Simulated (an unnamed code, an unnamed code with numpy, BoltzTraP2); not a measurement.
# RbH: band edges, effective masses and transport, part 2 of 2

Wanted: the gap, valleys, effective masses and constant-relaxation-time transport of RbH.

unnamed code; DFT LDA, scalar-relativistic, plane waves, PAW.

So far, gap on the ground-state mesh (eV): step 2 (a first look on a coarse mesh) 2.54; step 3 (relaxing the structure) 2.43; step 5 (tighter thresholds) 2.43. The relaxed cell has a = 5.786 Å (conventional setting).

The database entry behind the starting cell differs from later determinations by our own check (0.1 to 0.3 % short, probably kX units), so it need not match the best structure at ambient conditions.

## Step 7: Curvature at the band edges

The curvature is taken from levels at small steps around each extremum, in 13 directions and at two step lengths.

The input, input.yaml:

```yaml
crystal:
  lattice:
    - [0.0, 2.8931945461, 2.8931945461]
    - [2.8931945461, 0.0, 2.8931945461]
    - [2.8931945461, 2.8931945461, 0.0]
  atoms:
    - { symbol: Rb, position: [0.0, 0.0, 0.0] }
    - { symbol: H, position: [0.5, 0.5, 0.5] }
kpoints:
  mp_grid: { grid: [8, 8, 8] }
hamiltonian:
  xc: lda
scf:
  occupations: { method: gaussian, width: 0.01 }
  n_extra_bands: 8
output:
  eigenvalues: true
  eigenstates:
    kpoints:
      - [0.0, 0.0, -0.5]
      - [0.0, 0.00368373, -0.49631627]
      - [0.00368373, 0.0, -0.49631627]
      - [0.00368373, 0.00368373, -0.5]
      - [0.00260479, 0.00260479, -0.494790419]
      - [-0.00260479, 0.00260479, -0.5]
      - [0.00260479, 0.005209581, -0.49739521]
      - [-0.00260479, 0.0, -0.49739521]
      [... 98 more points cut here ...]
checkpoint:
  read: start.run
  write: ck
  compress: false
  write_wavefunctions: false
  write_every: 100000
```

The run is started by

```console
$ dft run input.yaml --threads 2 --pin off --max-ram 5120MiB --backend cpu --events-out ev --progress --plain --runs-dir out
```

Numbers of over 12 decimals in the logs are rounded to 6 here.

The log of the run:

```text
[...]
Crystal: 2 atoms, lattice volume = 48.435 Å³
Basis set: ecut = 420 eV, 941 PW (Γ)
Bands: 13, of which v1, the nominal top of the filled ones, is band 5 counted from 1 (4 counted from 0)
Symmetry: 48 space group operations
[...]
k-points: 29 of 512
[...]
SCF iter   2: F=-3186.785043 eV  HF=-3186.785043 eV  |F-HF|=3.64e-12  |Δ(HF+E_count)|=   1.40e-8  Δρ=1.60e-7  dr2=8.64e-12  ethr=1.00e-12  ⟨swp⟩=6.5  Hψ=1579  notcnv=0
SCF 1 converged in 2 iterations: F = -3186.785043 eV  dr2 = 8.64e-12
[...]
SCF converged after 2 iterations
Free energy (F): -3186.785043 eV
[...]
Internal energy: -3186.785043 eV  (E = F + TS)
E sigma→0 (E₀):  -3186.785043 eV
Fermi energy:    4.100618 eV
[...]
--- Band table (eV; the first three rows and the last of 29) ---
  k-point 0: bands = [... 1 lower, -7.0523, -7.0523, -7.0523, 0.5717, 9.5356, 9.5356, 9.5356, 10.0056, ... 4 higher]
  k-point 1: bands = [... 1 lower, -7.1771, -7.0645, -7.0645, 0.8501, 8.7589, 9.6505, 9.6505, 9.8087, ... 4 higher]
  k-point 2: bands = [... 1 lower, -7.4568, -7.0938, -7.0938, 1.5593, 7.2478, 9.5124, 9.5124, 9.9164, ... 4 higher]
  k-point 28: bands = [... 1 lower, -7.5029, -7.5029, -7.3299, 2.2622, 7.5773, 7.5773, 8.9975, 13.2040, ... 4 higher]
```

Elapsed: 1.4 s, on 2 threads of Arm Neoverse V2, shared host; peak memory 0.26 GiB.

This step gave:

```
gap                             : 2.426 eV
least direct gap at the extrema : 2.426 eV
```

Principal masses from central differences at 0.008 and 0.03 1/Å; none where several bands meet, where no mass tensor could be fitted or where the gap at the point is too small for a parabola. Band extrema:

| band | point | k1 | k2 | k3 | valleys in the zone | degeneracy | E - E_VBM (eV) | direct gap there (eV) | m1 (m_e) | m2 (m_e) | m3 (m_e) | DOS mass of one valley (m_e) | conductivity mass (m_e) | non-parabolicity (1/eV) |
| --- | --- | --- | --- | --- | --- | --- | --- | --- | --- | --- | --- | --- | --- | --- |
| conduction | L | 0 | 0 | -0.5 | 4 | 1 | 2.426 | 2.426 | 0.286 | 0.573 | 0.573 | 0.455 | 0.429 | - |
| valence | L | 0 | 0 | -0.5 | 4 | 1 | 0 | 2.426 | 0.353 | 1.36 | 1.36 | 0.867 | 0.697 | - |

Cartesian directions of the cell. Directional masses, by row:

| band | point | branch from the edge | offset from the edge (eV) | m along 100 (m_e) | m along 010 (m_e) | m along 001 (m_e) | m along 110 (m_e) | m along 101 (m_e) | m along 011 (m_e) | m along 111 (m_e) |
| --- | --- | --- | --- | --- | --- | --- | --- | --- | --- | --- |
| conduction | L | 1 | 0 | 0.429 | 0.429 | 0.429 | 0.343 | 0.573 | 0.573 | 0.516 |
| valence | L | 1 | 0 | 0.699 | 0.699 | 0.699 | 0.468 | 1.36 | 1.36 | 1.03 |

Band alignment, in eV, zero at the valence-band maximum:

|  | energy (eV) |
| --- | --- |
| conduction L | 2.43 |
| valence L | 0.00 |

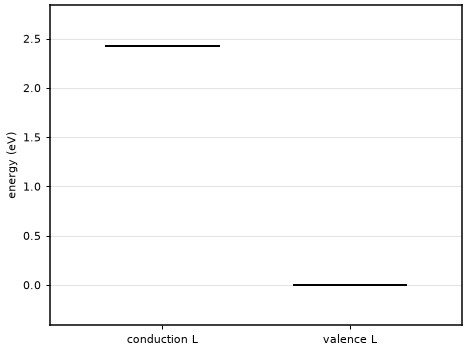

Band alignment.

The refined gap is 2.426 eV, within a few meV of the value on the ground-state mesh.

## Step 8: Boltzmann transport at constant relaxation time

Boltzmann transport with one relaxation time: doping only moves the chemical potential, and τ drops out of the Seebeck and Hall coefficients.

This step: DFT LDA, scalar-relativistic, plane waves, PAW (unnamed code with numpy post-processing).

This step gave:

| Item | Value |
| --- | --- |
| hole density-of-states mass at 300 K | 2.3 m_e, all valleys |
| electron density-of-states mass at 300 K | 1.16 m_e, all valleys; rough where light |
| gap used | 2.426 eV |

Rigid bands, constant relaxation time; rows that the mesh does not resolve are left out; x, y and z agree. Transport, by row, the first 40 of 48 rows:

| T (K) | doping (cm^-3, + holes) | mu - E_VBM (eV) | S x (uV/K) | sigma/tau x (1/(Ω m s)) | kappa_e/tau x (W/(m K s)) | S² sigma/tau x (W/(m K² s)) | R_H, B along z (cm³/C) | Lorenz number (1e-8 V²/K²) | conductivity mass (m_e) | minority/majority carriers | mean S with tau ~ 1/DOS (uV/K) |
| --- | --- | --- | --- | --- | --- | --- | --- | --- | --- | --- | --- |
| 300 | -1.00e21 | 2.72 | -36 | 5.61e19 | 4.01e14 | 7.26e10 | -0.00594 | 2.38 | 0.502 | 1.80e-47 | -19.7 |
| 300 | -3.00e20 | 2.559 | -75.8 | 1.81e19 | 1.21e14 | 1.04e11 | -0.0197 | 2.23 | 0.467 | 3.00e-44 | -49.9 |
| 300 | -1.00e20 | 2.483 | -137.6 | 6.21e18 | 3.81e13 | 1.18e11 | -0.0589 | 2.04 | 0.454 | 1.70e-42 | -102.1 |
| 300 | -3.00e19 | 2.433 | -226.1 | 1.89e18 | 1.09e13 | 9.65e10 | -0.196 | 1.92 | 0.448 | 3.90e-41 | -183.7 |
| 300 | -1.00e19 | 2.399 | -315.9 | 6.32e17 | 3.54e12 | 6.31e10 | -0.587 | 1.87 | 0.446 | 4.40e-40 | -270.5 |
| 300 | -3.00e18 | 2.366 | -417.9 | 1.90e17 | 1.05e12 | 3.32e10 | -1.96 | 1.85 | 0.445 | 5.30e-39 | -371.3 |
| 300 | -1.00e18 | 2.337 | -512.1 | 6.33e16 | 3.51e11 | 1.66e10 | -5.87 | 1.85 | 0.445 | 4.80e-38 | -465 |
| 300 | -1.00e17 | 2.277 | -710.3 | 6.34e15 | 3.50e10 | 3.20e9 | -58.7 | 1.84 | 0.445 | 4.90e-36 | -663.1 |
| 300 | 1.00e17 | 0.1752 | 797.1 | 3.64e15 | 1.99e10 | 2.31e9 | 47.9 | 1.83 | 0.774 | 4.90e-36 | 744.6 |
| 300 | 1.00e18 | 0.1155 | 598.8 | 3.64e16 | 1.99e11 | 1.30e10 | 4.79 | 1.83 | 0.774 | 4.90e-38 | 546.3 |
| 300 | 3.00e18 | 0.0869 | 504.3 | 1.09e17 | 5.99e11 | 2.78e10 | 1.59 | 1.83 | 0.774 | 5.40e-39 | 451.9 |
| 300 | 1.00e19 | 0.0551 | 401.2 | 3.63e17 | 2.00e12 | 5.85e10 | 0.478 | 1.84 | 0.776 | 4.70e-40 | 349.2 |
| 300 | 3.00e19 | 0.0247 | 308.5 | 1.08e18 | 6.04e12 | 1.03e11 | 0.159 | 1.85 | 0.779 | 4.80e-41 | 257.4 |
| 300 | 1.00e20 | -0.0132 | 211.4 | 3.57e18 | 2.05e13 | 1.59e11 | 0.0478 | 1.91 | 0.79 | 3.40e-42 | 162.8 |
| 300 | 3.00e20 | -0.0594 | 133.2 | 1.03e19 | 6.30e13 | 1.83e11 | 0.0159 | 2.03 | 0.819 | 1.90e-43 | 89.4 |
| 300 | 1.00e21 | -0.1416 | 70.5 | 3.09e19 | 2.08e14 | 1.54e11 | 0.0047 | 2.24 | 0.911 | 2.30e-45 | 33.8 |
| 600 | -1.00e21 | 2.712 | -70.4 | 5.55e19 | 7.47e14 | 2.75e11 | -0.00595 | 2.24 | 0.508 | 4.50e-24 | -41.4 |
| 600 | -3.00e20 | 2.542 | -135.2 | 1.77e19 | 2.17e14 | 3.24e11 | -0.0198 | 2.04 | 0.477 | 4.00e-22 | -97 |
| 600 | -1.00e20 | 2.45 | -214.7 | 6.05e18 | 6.94e13 | 2.79e11 | -0.0591 | 1.91 | 0.466 | 7.20e-21 | -170.9 |
| 600 | -3.00e19 | 2.374 | -312.5 | 1.83e18 | 2.04e13 | 1.79e11 | -0.197 | 1.86 | 0.462 | 1.00e-19 | -265.8 |
| 600 | -1.00e19 | 2.313 | -405.4 | 6.11e17 | 6.75e12 | 1.00e11 | -0.59 | 1.84 | 0.461 | 1.00e-18 | -357.8 |
| 600 | -3.00e18 | 2.25 | -508.5 | 1.84e17 | 2.02e12 | 4.75e10 | -1.97 | 1.83 | 0.461 | 1.10e-17 | -460.5 |
| 600 | -1.00e18 | 2.193 | -603 | 6.12e16 | 6.73e11 | 2.23e10 | -5.9 | 1.83 | 0.46 | 1.00e-16 | -554.9 |
| 600 | -1.00e17 | 2.073 | -801.3 | 6.12e15 | 6.73e10 | 3.93e9 | -59 | 1.83 | 0.46 | 1.00e-14 | -753.2 |
| 600 | 1.00e17 | 0.4088 | 893.4 | 3.25e15 | 3.52e10 | 2.59e9 | 47.9 | 1.81 | 0.868 | 1.00e-14 | 832.5 |
| 600 | 1.00e18 | 0.2897 | 695 | 3.25e16 | 3.53e11 | 1.57e10 | 4.79 | 1.81 | 0.868 | 1.00e-16 | 634.1 |
| 600 | 3.00e18 | 0.2328 | 600.5 | 9.74e16 | 1.06e12 | 3.51e10 | 1.6 | 1.81 | 0.868 | 1.20e-17 | 539.5 |
| 600 | 1.00e19 | 0.1701 | 497 | 3.24e17 | 3.53e12 | 8.01e10 | 0.479 | 1.81 | 0.869 | 1.00e-18 | 436.1 |
| 600 | 3.00e19 | 0.1121 | 403.1 | 9.70e17 | 1.06e13 | 1.58e11 | 0.16 | 1.82 | 0.872 | 1.10e-19 | 342.3 |
| 600 | 1.00e20 | 0.0456 | 301.9 | 3.20e18 | 3.53e13 | 2.92e11 | 0.0478 | 1.84 | 0.88 | 9.30e-21 | 241.6 |
| 600 | 3.00e20 | -0.0226 | 214.2 | 9.35e18 | 1.06e14 | 4.29e11 | 0.0159 | 1.89 | 0.904 | 8.30e-22 | 154.8 |
| 600 | 1.00e21 | -0.1201 | 131.4 | 2.86e19 | 3.48e14 | 4.94e11 | 0.00469 | 2.03 | 0.985 | 3.80e-23 | 73 |
| 900 | -1.00e21 | 2.698 | -101.3 | 5.45e19 | 1.04e15 | 5.60e11 | -0.00596 | 2.12 | 0.517 | 4.40e-16 | -63.6 |
| 900 | -3.00e20 | 2.513 | -179.1 | 1.73e19 | 3.03e14 | 5.55e11 | -0.0198 | 1.95 | 0.489 | 1.60e-14 | -134.5 |
| 900 | -1.00e20 | 2.399 | -264.8 | 5.87e18 | 9.87e13 | 4.11e11 | -0.0593 | 1.87 | 0.48 | 2.10e-13 | -216.8 |
| 900 | -3.00e19 | 2.295 | -365.1 | 1.77e18 | 2.93e13 | 2.36e11 | -0.198 | 1.84 | 0.477 | 2.60e-12 | -315.7 |
| 900 | -1.00e19 | 2.207 | -458.8 | 5.92e17 | 9.73e12 | 1.25e11 | -0.593 | 1.83 | 0.476 | 2.50e-11 | -408.9 |
| 900 | -3.00e18 | 2.112 | -562.2 | 1.78e17 | 2.92e12 | 5.62e10 | -1.98 | 1.82 | 0.476 | 2.80e-10 | -512.2 |
| 900 | -1.00e18 | 2.027 | -656.8 | 5.93e16 | 9.72e11 | 2.56e10 | -5.93 | 1.82 | 0.476 | 2.50e-9 | -606.7 |
| 900 | -1.00e17 | 1.848 | -855.1 | 5.93e15 | 9.72e10 | 4.33e9 | -59.3 | 1.82 | 0.475 | 2.50e-7 | -805.1 |

Mean of the diagonal. Seebeck coefficient against p-type doping:

| p-type doping (cm^-3) | 300 K (μV/K) | 600 K (μV/K) | 900 K (μV/K) |
| --- | --- | --- | --- |
| 1.0e17 | 797 | 893 | 954 |
| 1.0e18 | 599 | 695 | 755 |
| 3.0e18 | 504 | 600 | 661 |
| 1.0e19 | 401 | 497 | 557 |
| 3.0e19 | 308 | 403 | 463 |
| 1.0e20 | 211 | 302 | 360 |
| 3.0e20 | 133 | 214 | 270 |
| 1.0e21 | 70.5 | 131 | 179 |

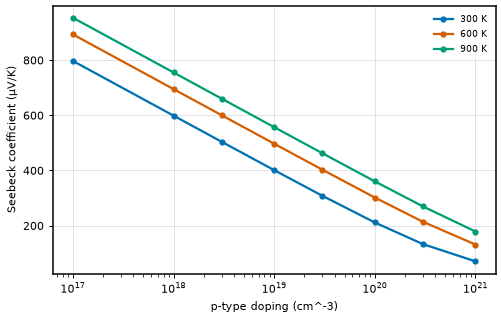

Seebeck coefficient, plotted against p-type doping.

The density of states by energy, zero at the valence-band maximum; read off at these points:

| energy (eV) | density of states (states/eV/cell) |
| --- | --- |
| -1.500 | 0.298 |
| -1.250 | 0.435 |
| -1.000 | 1.55 |
| -0.750 | 1.83 |
| -0.620 | 2.69 |
| -0.500 | 2.49 |
| -0.250 | 0.932 |
| 0.000 | 0.038 |
| 0.250 | 0 |
| 0.500 | 0 |
| 0.750 | 0 |
| 1.000 | 0 |
| 1.250 | 0 |
| 1.500 | 0 |
| 1.750 | 0 |
| 2.000 | 0 |
| 2.250 | 0 |
| 2.500 | 0.11 |
| 2.750 | 0.277 |
| 3.000 | 0.414 |
| 3.250 | 0.601 |
| 3.500 | 0.796 |
| 3.750 | 1.15 |

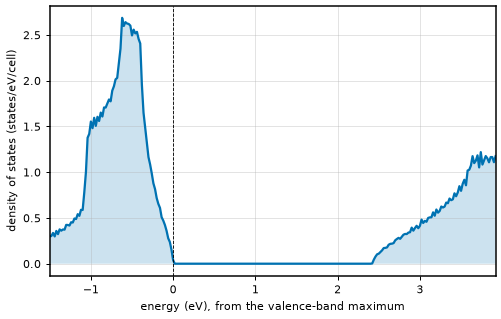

Density of states against energy.

Settings: bands on 20×20×20 points, 1607 star functions (5 a point), sums on 120×120×120; no shift of the gap.

The thermal density-of-states mass of electrons, 1.2 mₑ, agrees with 1.1 mₑ from the curvature and the valley count.

## Step 9: The same bands in BoltzTraP2

A public code on the same bands checks the own sums.

This step: DFT LDA, scalar-relativistic, plane waves, PAW; rigid bands, constant relaxation time (BoltzTraP2 26.3.1).

The run is started by

```console
$ btp2 -vv -n 2 interpolate -m 10 -e -0.11 -E 0.11 boltztrap.boltztrap
$ btp2 -vv -n 2 integrate interpolation.bt2 200:900:200
```

The log of the run:

```text
[... loader messages cut ...]
INFO    │ successfully loaded a VASP calculation
INFO    │ Fermi energy: 0.150695
INFO    │ Number of independent second-order linear response tensors: 1
INFO    │ Nvalence (before BANDANA) = 10.0
INFO    │ BANDANA output
INFO    │ 4 0.021009 0.106123 True
INFO    │ 5 0.195267 0.350426 True
INFO    │ Nvalence (after BANDANA chops off low and high lying bands) = 2.0
INFO    │ there are 256 irreducible k points in the input
INFO    │ 2560 irreducible k points have been requested
INFO    │ 48 unique rotations
INFO    │ 122880 total k points in the sphere
INFO    │ 2934 irreducible k points have been generated
INFO    │ the interpolation took 1.02 s
INFO    │ about to save the results to <dir>
INFO    │ saving the results took 0.115 s
INFO    │ successfully loaded a BT2 calculation
INFO    │ Fermi energy: 0.150695
INFO    │ sucessfully loaded interpolation.bt2
INFO    │ rebuilding the bands took 0.799 s
INFO    │ computing the DOS took 0.348 s
INFO    │ smoothing the DOS took 0.000766 s
INFO    │ Temperatures: [200. 400. 600. 800.]
INFO    │ Fermi level from DFT: 0.150695
INFO    │ Refined Fermi level: 0.150592
INFO    │ Intrinsic chemical potential for each T: [0.15059237 0.15059237 0.15059237 0.15059237]
INFO    │ Chemical potentials: [0.04426765 0.04458409 0.04490053 0.04521697 0.04553342 0.04584986
INFO    │  ...
INFO    │ computing the FD moments took 0.383 s
INFO    │ trace output file: interpolation.trace
INFO    │ conductivity/seebeck output file: interpolation.condtens
INFO    │ Hall coefficient output file: interpolation.halltens
INFO    │ JSON output file: interpolation.btj
```

Wall time 6.3 s (2 threads); peak memory 0.47 GiB; 6.8 s of CPU time.

Resolved: 1.6 or more steps of the interpolation mesh to the thermal or Fermi wavevector, and some 400 points in the thermal shell; interpolated between the rows of .condtens and .halltens to the stated doping; x, y and z agree. Transport, by row, the first 40 of 48 rows:

| T (K) | doping (cm^-3, + holes) | mu - E_VBM (eV) | S x (uV/K) | sigma/tau x (1/(Ω m s)) | kappa_e/tau x (W/(m K s)) | R_H xyz, B along z (cm³/C) | resolved by the mesh |
| --- | --- | --- | --- | --- | --- | --- | --- |
| 200 | -1.00e21 | 2.721 | -22.3 | 5.65e19 | 2.70e14 | -0.00591 | yes |
| 200 | -3.00e20 | 2.562 | -52.5 | 1.85e19 | 8.46e13 | -0.0194 | no |
| 200 | -1.00e20 | 2.489 | -98.9 | 6.29e18 | 2.71e13 | -0.0585 | no |
| 200 | -3.00e19 | 2.446 | -180.4 | 1.90e18 | 7.51e12 | -0.197 | no |
| 200 | -1.00e19 | 2.42 | -265.2 | 6.32e17 | 2.46e12 | -0.594 | yes |
| 200 | -1.00e18 | 2.377 | -458.3 | 6.34e16 | 2.42e11 | -5.94 | yes |
| 200 | 1.00e18 | 0.0673 | 542.8 | 3.72e16 | 1.38e11 | 4.85 | yes |
| 200 | 1.00e19 | 0.0264 | 346.4 | 3.72e17 | 1.39e12 | 0.485 | yes |
| 200 | 3.00e19 | 0.0049 | 255.5 | 1.11e18 | 4.21e12 | 0.161 | yes |
| 200 | 1.00e20 | -0.0246 | 163 | 3.65e18 | 1.45e13 | 0.0482 | no |
| 200 | 3.00e20 | -0.0655 | 96 | 1.05e19 | 4.56e13 | 0.0161 | yes |
| 200 | 1.00e21 | -0.145 | 47 | 3.14e19 | 1.46e14 | 0.00471 | yes |
| 400 | -1.00e21 | 2.718 | -48.2 | 5.59e19 | 5.23e14 | -0.00594 | yes |
| 400 | -3.00e20 | 2.555 | -97.3 | 1.81e19 | 1.54e14 | -0.0196 | yes |
| 400 | -1.00e20 | 2.474 | -168.5 | 6.18e18 | 4.88e13 | -0.0587 | yes |
| 400 | -3.00e19 | 2.416 | -262 | 1.87e18 | 1.41e13 | -0.196 | yes |
| 400 | -1.00e19 | 2.374 | -353.4 | 6.25e17 | 4.65e12 | -0.588 | yes |
| 400 | -1.00e18 | 2.292 | -550.3 | 6.25e16 | 4.62e11 | -5.89 | yes |
| 400 | 1.00e18 | 0.1709 | 637.1 | 3.49e16 | 2.55e11 | 4.82 | yes |
| 400 | 1.00e19 | 0.0907 | 439.4 | 3.48e17 | 2.56e12 | 0.482 | yes |
| 400 | 3.00e19 | 0.0512 | 346.1 | 1.04e18 | 7.70e12 | 0.161 | yes |
| 400 | 1.00e20 | 0.0039 | 246.9 | 3.43e18 | 2.59e13 | 0.0481 | yes |
| 400 | 3.00e20 | -0.0494 | 164.2 | 9.98e18 | 7.88e13 | 0.016 | yes |
| 400 | 1.00e21 | -0.1361 | 92 | 3.02e19 | 2.61e14 | 0.00471 | yes |
| 600 | -1.00e21 | 2.712 | -70.7 | 5.55e19 | 7.46e14 | -0.00595 | yes |
| 600 | -3.00e20 | 2.542 | -134.9 | 1.78e19 | 2.17e14 | -0.0197 | yes |
| 600 | -1.00e20 | 2.45 | -214.8 | 6.06e18 | 6.93e13 | -0.0589 | yes |
| 600 | -3.00e19 | 2.374 | -312.8 | 1.83e18 | 2.03e13 | -0.196 | yes |
| 600 | -1.00e19 | 2.313 | -405.7 | 6.12e17 | 6.74e12 | -0.589 | yes |
| 600 | -1.00e18 | 2.193 | -603.3 | 6.13e16 | 6.70e11 | -5.89 | yes |
| 600 | 1.00e18 | 0.2904 | 694.6 | 3.23e16 | 3.52e11 | 4.81 | yes |
| 600 | 1.00e19 | 0.1708 | 496.6 | 3.23e17 | 3.53e12 | 0.481 | yes |
| 600 | 3.00e19 | 0.1128 | 402.7 | 9.66e17 | 1.06e13 | 0.16 | yes |
| 600 | 1.00e20 | 0.0462 | 301.6 | 3.19e18 | 3.54e13 | 0.048 | yes |
| 600 | 3.00e20 | -0.0222 | 214 | 9.32e18 | 1.06e14 | 0.0159 | yes |
| 600 | 1.00e21 | -0.1199 | 131.3 | 2.86e19 | 3.48e14 | 0.0047 | yes |
| 800 | -1.00e21 | 2.703 | -91.6 | 5.49e19 | 9.48e14 | -0.00595 | yes |
| 800 | -3.00e20 | 2.524 | -165.6 | 1.75e19 | 2.75e14 | -0.0198 | yes |
| 800 | -1.00e20 | 2.418 | -249.9 | 5.94e18 | 8.91e13 | -0.0591 | yes |
| 800 | -3.00e19 | 2.323 | -349.7 | 1.80e18 | 2.64e13 | -0.197 | yes |

Where its mesh resolves the carriers it lies within 1 µV/K of the own sums, in the mean over directions.

## Step 10: Outcome

```yaml
gap: 2.426 eV, direct
valence_band_maximum: L
conduction_band_minimum: L
electron_masses_m: 0.286, 0.573, 0.573
electron_valleys: 4
hole_masses_m: 0.353, 1.36, 1.36
hole_valleys: 4
seebeck_coefficient_at_300_k_n_type_1e19_cm_minus3_x_y_z: -316, -316, -316 µV/K
seebeck_coefficient_at_300_k_p_type_1e19_cm_minus3_x_y_z: 401, 401, 401 µV/K
```

**Reading.** RbH has a direct gap of 2.43 eV at this level, from L to L, with conductivity masses of 0.43 mₑ (from the curvature) for electrons and 0.70 mₑ for holes. The conduction valley is anisotropic: its heaviest mass is 2.0 times its lightest. At 1e20 cm⁻³ and 300 K the power factor over τ is larger for holes, by a factor of 1.3; equal relaxation times are assumed, which favours heavy bands. BoltzTraP2 and the finer own interpolation differ by 0 µV/K in the median over 12 shared points, 0 at most. Between 1e17 and 1e18 cm⁻³ the Seebeck coefficient of holes falls by 198 µV/K, the (k/e) ln 10 = 198 µV/K a decade of a non-degenerate gas. Semilocal functionals usually give gaps that are too small, and light masses that are too light along with them. Spin–orbit coupling is left out, which can shift and split bands of the heavier elements.

[Launcher and loader lines and one remark on files are left out of these logs.]

[Logs are printed without paths, hosts, clocks, repeated set-up lines and the standing remarks that a program may print on its own settings, such as how far it seeks lower states.]

[Hosts, paths, dates, database ids (printed as entryN), source tags and the programs' standing remarks are cut or masked in the printed files.]
